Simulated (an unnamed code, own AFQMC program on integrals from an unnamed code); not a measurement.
# CuHO+ (doublet): quantum Monte Carlo beside coupled cluster, def2-TZVP, part 2 of 2

unnamed code, Gaussian basis, and an in-house AFQMC program on its integrals; all values are calculated; def2-TZVP, frozen cores.

**7. wB97M-V (unrestricted)**

The input, in.yaml:

```yaml
crystal:
  periodic: [false, false, false]
  atoms:
    - {symbol: Cu, position_ang: [0.000000, 0.014661, 0.380674]}
    - {symbol: O, position_ang: [0.000000, -0.107274, -1.400192]}
    - {symbol: H, position_ang: [0.000000, 0.778503, -1.774019]}
basis:
  gaussian: {orbitals: def2-TZVP}
total_charge: 1
magnetization: {spin_polarized: true, initial_magnetization: 1}
hamiltonian: {xc: {name: wB97M-V}}
output: {orbitals: {seedname: orbitals}}
```

On the command line:

```console
> dft run in.yaml --threads 1 --pin off --events-out ev --progress --plain --max-ram 8192MiB --backend cpu
```

What it wrote:

```text
Functional definition: wB97M-V
  name "wB97M-V"
  cite "Mardirossian & Head-Gordon, J. Chem. Phys. 144, 214110 (2016) doi:10.1063/1.4952647"
  cite "Becke, J. Chem. Phys. 107, 8554 (1997) doi:10.1063/1.475007"
  cite "Vydrov & Van Voorhis, J. Chem. Phys. 133, 244103 (2010) doi:10.1063/1.3521275"
  # Of w^i u^j: cxij and so on, Table III.
  parameter omega = 0.3/bohr
  parameter cx = 0.15
  parameter cx01 = 1.007
  parameter cx10 = 0.259
  parameter css00 = 0.443
  parameter css04 = -1.437
  parameter css10 = -4.535
  parameter css20 = -3.390
  parameter css43 = 4.278
  parameter cos00 = 1.000
  parameter cos10 = 1.358
  parameter cos20 = 2.924
  parameter cos21 = -8.812
  parameter cos60 = -1.390
  parameter cos61 = 9.142
  parameter b = 6.0
  parameter c = 0.01
  gx(w, u) = 1 - cx + cx01*u + cx10*w
  gss(w, u) = css00 + css04*u^4 + css10*w + css20*w^2 + css43*w^4*u^3
  gos(w, u) = cos00 + cos10*w + (cos20 + cos21*u)*w^2 + (cos60 + cos61*u)*w^6
  exchange = spin_sum(e_x_unif_sr(omega)*gx(b97_w, b97_u_x)) + cx*exact_x_sr(omega) + exact_x_lr(omega)
  correlation = spin_sum(e_c_pw_mod_same_spin*gss(b97_w, b97_u_same))
      + integral(e_c_pw_mod_opposite_spin*gos(b97_w_opposite, b97_u_opposite)) + vv10(b, c)
726 factors; their error is unknown
128 factors; integrals over basis functions are off by at most 6.0e-5 eV
mean field evaluation 1: about -46672.5476 eV, gradient 1.1e2 eV
mean field evaluation 2: about -46259.0593 eV, gradient 4.4e2 eV
mean field evaluation 4: about -46690.3397 eV, gradient 3.0e1 eV
mean field evaluation 8: about -46692.3334 eV, gradient 3.7e-1 eV
mean field evaluation 16: about -46692.3484 eV, gradient 3.7e-3 eV
mean field evaluation 32: about -46692.3196 eV, gradient 2.7e0 eV
mean field -46692.34840400 eV, -1715.9121546365 hartree, gradient 1.4e-5 eV, S^2 0.757396; 3 other end points of the search recorded, 0 dependent functions left out
reference -46692.34844475 eV, -1715.9121561340 hartree; 19, 18 occupied and 63, 64 virtual orbitals, 726 factors
Total energy: -46692.34844475 eV, -1715.9121561340 hartree
```

Wall time 22 s (1 thread of AMD EPYC 7R13 (Zen 3), shared host); peak memory 1.7 GiB.

From the report: ⟨S²⟩ of the determinant 0.757 (pure doublet: 0.75).

**8. B2PLYP (unrestricted)**

in.yaml, as its differences from that of step 7:

```diff
@@ -10,3 +10,3 @@
 magnetization: {spin_polarized: true, initial_magnetization: 1}
-hamiltonian: {xc: {name: wB97M-V}}
-output: {orbitals: {seedname: orbitals}}
+hamiltonian: {xc: {name: B2PLYP}}
+correlation: {electrons: outside_noble_gas}
```

Launched as before.

What it wrote:

```text
Functional definition: B2PLYP
  name "B2PLYP"
  cite "Grimme, J. Chem. Phys. 124, 034108 (2006) doi:10.1063/1.2148954"
  cite "Becke, Phys. Rev. A 38, 3098 (1988) doi:10.1103/PhysRevA.38.3098"
  cite "Lee, Yang & Parr, Phys. Rev. B 37, 785 (1988) doi:10.1103/PhysRevB.37.785"
  parameter a = 0.53
  parameter c = 0.27
  exchange = (1 - a)*b88_x + a*exact_x
  correlation = (1 - c)*lyp_c + c*(mp2_os + mp2_ss)
725 factors; integrals over basis functions are off by at most 1.3e-3 eV
mean field evaluation 1: about -46661.6875 eV, gradient 1.1e2 eV
mean field evaluation 2: about -46661.8028 eV, gradient 1.1e2 eV
mean field evaluation 4: about -46677.5669 eV, gradient 2.8e1 eV
mean field evaluation 8: about -46680.3372 eV, gradient 9.3e-2 eV
mean field evaluation 16: about -46680.3833 eV, gradient 6.8e-4 eV
mean field evaluation 32: about -46680.3507 eV, gradient 2.6e0 eV
mean field evaluation 64: about -46588.1540 eV, gradient 1.2e2 eV
mean field -46680.38327462 eV, -1715.4724442421 hartree, gradient 8.7e-7 eV, S^2 0.759385; 2 other end points of the search recorded, 0 dependent functions left out
10 core orbitals not correlated: weight in the atoms' cores, before any rotation towards them, 1.000 or more for the frozen orbitals, at most 0.000 for the correlated occupied ones
reference -46680.38338805 eV, -1715.4724484104 hartree; 9, 8 occupied and 63, 64 virtual orbitals, 725 factors
second order -20.29791409 eV of doubles, -0.00000000 eV of singles
Total energy: -46685.86382485 eV, -1715.6738507482 hartree
```

Wall time 6.5 s (1 thread of AMD EPYC 7R13 (Zen 3), shared host); peak memory 1.7 GiB.

From the report: ⟨S²⟩ of the determinant 0.759 (pure doublet: 0.75).

**9. Phaseless AFQMC, CISD trial on UHF**

It reads the integrals that the CCSD(T) run on this determinant wrote.

On the command line:

```console
> afqmc ham --method phaseless --trial cisd --walkers 4000 --populations 20 --least-time 60 --time-step 0.005 --steps-per-block 50 --equilibration-blocks 40 --max-blocks 4000 --target-error 0.00024 --factor-cut 1e-05 --start spin_pure --seed 3731 --release-times 0.24,0.51,0.99,1.5 --release-step 0.03 --release-every 4 --taylor-order 6
```

What it wrote:

```text
orbitals 72  electrons 9 8  factors 583 of 725
reference energy -1714.11991588 Eh
CCSD correlation -0.56098236 Eh in 20 cycles, weight of the determinant in the CISD state 0.8297
energy of the start -1714.680834 Eh
 block  time / (1/Eh)  mean weight  energy / Eh
     1     0.250  0.9989  -1714.679960
     2     0.500  0.9996  -1714.686828
     3     0.750  1.0006  -1714.692095
     4     1.000  1.0000  -1714.694419
     5     1.250  1.0008  -1714.695345
     6     1.500  1.0000  -1714.695921
     7     1.750  0.9999  -1714.696469
     8     2.000  0.9996  -1714.699544
     9     2.250  1.0001  -1714.699935
    10     2.500  1.0000  -1714.699412
    13     3.250  1.0003  -1714.697719
    17     4.250  0.9999  -1714.699329
    21     5.250  1.0001  -1714.698786
    25     6.250  1.0001  -1714.702236
    29     7.250  1.0002  -1714.698845
    33     8.250  0.9996  -1714.697923
    37     9.250  0.9993  -1714.698246
    41    10.250  1.0001  -1714.693405
    45    11.250  0.9996  -1714.699575
    49    12.250  0.9996  -1714.696986
    53    13.250  0.9999  -1714.696426
    57    14.250  1.0001  -1714.697926
    61    15.250  0.9998  -1714.701025
    65    16.250  0.9998  -1714.702132
    69    17.250  0.9991  -1714.695744
    73    18.250  0.9989  -1714.701106
    77    19.250  1.0001  -1714.700838
    81    20.250  0.9998  -1714.699527
    85    21.250  0.9998  -1714.701250
    89    22.250  1.0002  -1714.696839
    93    23.250  0.9999  -1714.699928
    97    24.250  1.0005  -1714.698278
   101    25.250  1.0002  -1714.698418
   105    26.250  1.0002  -1714.697912
   109    27.250  1.0001  -1714.701643
   113    28.250  0.9998  -1714.701463
   117    29.250  1.0004  -1714.700320
   121    30.250  1.0005  -1714.701111
   125    31.250  1.0005  -1714.700534
   129    32.250  1.0001  -1714.694384
   133    33.250  1.0006  -1714.697880
   137    34.250  1.0002  -1714.698957
   141    35.250  1.0004  -1714.695618
   145    36.250  0.9998  -1714.696448
   149    37.250  1.0003  -1714.703809
   153    38.250  1.0001  -1714.702092
   157    39.250  0.9999  -1714.696837
   161    40.250  1.0005  -1714.698335
error from the spread of 20 populations
released: time / (1/Eh)  energy / Eh  error  mean overlap
  0.24  -1714.700565  0.000563  0.9953
  0.51  -1714.701264  0.000410  0.9890
  0.99  -1714.702539  0.000790  0.9792
  1.50  -1714.703079  0.001475  0.9720
energy -1714.699371 +/- 0.000345 Eh
```

Hardware: 1 × NVIDIA H100 80GB HBM3 with 1 thread of AMD EPYC 7R13 (Zen 3), shared host.

Energy -46659.3469 ± 0.0094 eV. Caveats: constraint bias not in the error.

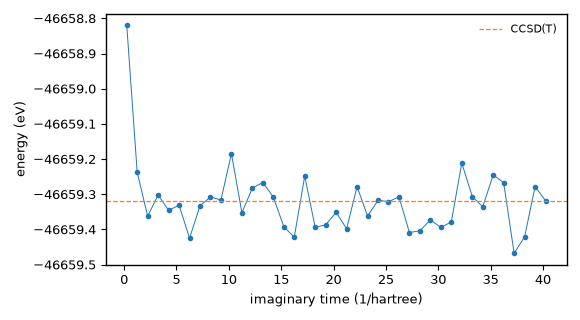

Block energies along the walk.

**10. Phaseless AFQMC, single-determinant trial on UHF**

It reads the integrals that the CCSD(T) run on this determinant wrote.

On the command line:

```console
> afqmc ham --method phaseless --trial hf --walkers 4000 --populations 20 --least-time 40 --time-step 0.005 --steps-per-block 20 --equilibration-blocks 160 --max-blocks 4000 --target-error 0.0012000000000000001 --factor-cut 1e-05 --start spin_pure --seed 9882 --taylor-order 6
```

What it wrote:

```text
orbitals 72  electrons 9 8  factors 583 of 725
reference energy -1714.11991588 Eh
CCSD correlation -0.56098236 Eh in 20 cycles, weight of the determinant in the CISD state 0.8297
energy of the start -1714.120144 Eh
 block  time / (1/Eh)  mean weight  energy / Eh
     1     0.100  1.0058  -1714.400446
     2     0.200  1.0060  -1714.514605
     3     0.300  1.0043  -1714.575001
     4     0.400  1.0037  -1714.611725
     5     0.500  1.0029  -1714.628006
     6     0.600  1.0026  -1714.638734
     7     0.700  1.0021  -1714.655931
     8     0.800  1.0004  -1714.661800
     9     0.900  1.0005  -1714.673552
    10     1.000  1.0010  -1714.667824
    11     1.100  1.0007  -1714.678983
    21     2.100  0.9997  -1714.700205
    31     3.100  1.0001  -1714.687132
    41     4.100  1.0011  -1714.710189
    51     5.100  1.0007  -1714.704464
    61     6.100  0.9992  -1714.715035
    71     7.100  0.9997  -1714.699582
    81     8.100  1.0002  -1714.697893
    91     9.100  0.9991  -1714.697931
   101    10.100  0.9989  -1714.705926
   111    11.100  1.0004  -1714.708940
   121    12.100  1.0004  -1714.709491
   131    13.100  0.9987  -1714.711272
   141    14.100  1.0002  -1714.720615
   151    15.100  0.9999  -1714.703047
   161    16.100  0.9999  -1714.727990
   171    17.100  1.0006  -1714.722732
   181    18.100  1.0007  -1714.733083
   191    19.100  1.0010  -1714.742123
   201    20.100  1.0000  -1714.716930
   211    21.100  1.0000  -1714.734499
   221    22.100  1.0000  -1714.726728
   231    23.100  0.9997  -1714.723390
   241    24.100  0.9999  -1714.717604
   251    25.100  0.9994  -1714.712504
   261    26.100  0.9999  -1714.718257
   271    27.100  0.9999  -1714.732350
   281    28.100  0.9999  -1714.736162
   291    29.100  1.0011  -1714.724612
   301    30.100  1.0007  -1714.736975
   311    31.100  0.9998  -1714.723369
   321    32.100  0.9999  -1714.731107
   331    33.100  1.0000  -1714.717129
   341    34.100  1.0000  -1714.738176
   351    35.100  1.0002  -1714.708309
   361    36.100  0.9999  -1714.698028
   371    37.100  1.0001  -1714.726634
   381    38.100  0.9993  -1714.717445
   391    39.100  0.9997  -1714.733806
   401    40.100  1.0004  -1714.722258
   411    41.100  1.0013  -1714.723313
   421    42.100  0.9999  -1714.716214
error from the spread of 20 populations
energy -1714.721430 +/- 0.001186 Eh
```

Energy -46659.9471 ± 0.0323 eV. Caveats: constraint bias not in the error.

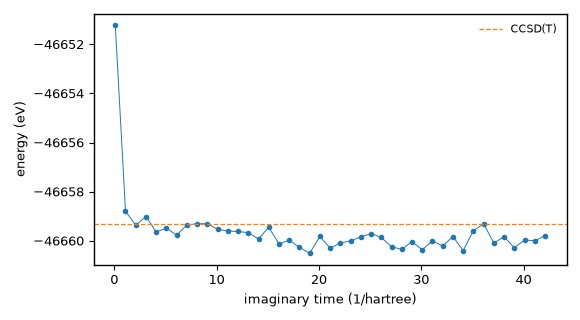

Block energies along the walk.

**11. Free-projection AFQMC, CISD trial on UHF**

It reads the integrals that the CCSD(T) run on this determinant wrote.

On the command line:

```console
> afqmc ham --method free --trial cisd --walkers 4000 --time-step 0.03 --max-blocks 4000 --target-error 0.00048 --factor-cut 1e-05 --seed 8651 --times 0,0.21,0.42,0.81,1.2,1.8,2.4,3 --taylor-order 8
```

What it wrote:

```text
orbitals 72  electrons 9 8  factors 583 of 725
reference energy -1714.11991588 Eh
CCSD correlation -0.56098236 Eh in 20 cycles, weight of the determinant in the CISD state 0.8297
repeat  energy at the last time / Eh  error
    10  -1714.704740  0.002192
    20  -1714.702203  0.001289
    30  -1714.701725  0.001089
time / (1/Eh)  energy / Eh  error  mean overlap
  0.00  -1714.680907  0.000165  1.2053
  0.21  -1714.692392  0.000180  1.2006
  0.42  -1714.695176  0.000175  1.2021
  0.81  -1714.698025  0.000208  1.1998
  1.20  -1714.698609  0.000377  1.1944
  1.80  -1714.699632  0.000521  1.1973
  2.40  -1714.700113  0.000908  1.1864
  3.00  -1714.700896  0.001207  1.1900
energy -1714.700896 +/- 0.001207 Eh
```

Energy -46659.3884 ± 0.0328 eV. Caveats: remainder of the start not in the error; error above the target.

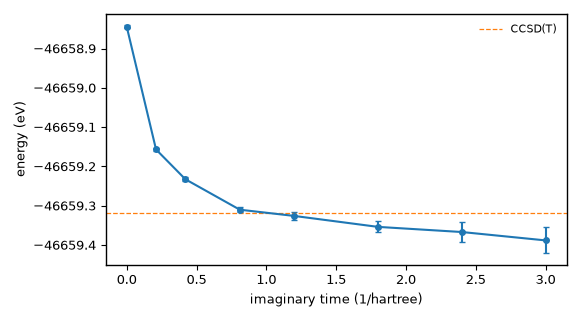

Energy against projection time, with error bars.

**12. All levels side by side**

On the UHF determinant, counted from CCSD(T) (a yardstick, not exact):

```csv
level,energy (eV),from CCSD(T) (kcal/mol),statistical error (kcal/mol)
HF,-46643.5791,+362.96,
MP2,-46659.8136,-11.41,
CCSD,-46658.8442,+10.94,
CCSD(T),-46659.3187,0.00,
"Phaseless AFQMC, CISD trial, step 0.005, 4000 walkers",-46659.3469,-0.65,0.22
"Phaseless AFQMC, single-determinant trial, step 0.005, 4000 walkers",-46659.9471,-14.49,0.74
"Free-projection AFQMC, CISD trial, step 0.03, 4000 walkers",-46659.3884,-1.61,0.76
```

The functionals' totals stand on their own zeros and serve differences with other points: PBE -46686.785 eV; r2SCAN -46694.149 eV; PBE0 -46686.611 eV; B3LYP -46696.776 eV; wB97M-V -46692.348 eV; B2PLYP -46685.864 eV.

**13. Summary of results**

The summary covers parts 1 to 2.

| quantity | value |
| --- | --- |
| Phaseless AFQMC, CISD trial on UHF from CCSD(T) | -0.65 ± 0.22 kcal/mol |
| Phaseless AFQMC, single-determinant trial on UHF from CCSD(T) | -14.49 ± 0.74 kcal/mol |
| Free-projection AFQMC, CISD trial on UHF from CCSD(T) | -1.61 ± 0.76 kcal/mol |

What this shows: On UHF the phaseless walk with the CISD trial lies -0.65 kcal/mol from CCSD(T), within three error bars. A single-determinant trial moves the result by -13.84 kcal/mol. Free projection has no constraint; at the last time it gives -1.61 ± 0.76 kcal/mol, and from a start that isn't spin pure other spins can mix in. Error bars are statistical and leave out the constraint, the time step and what remains of the start.
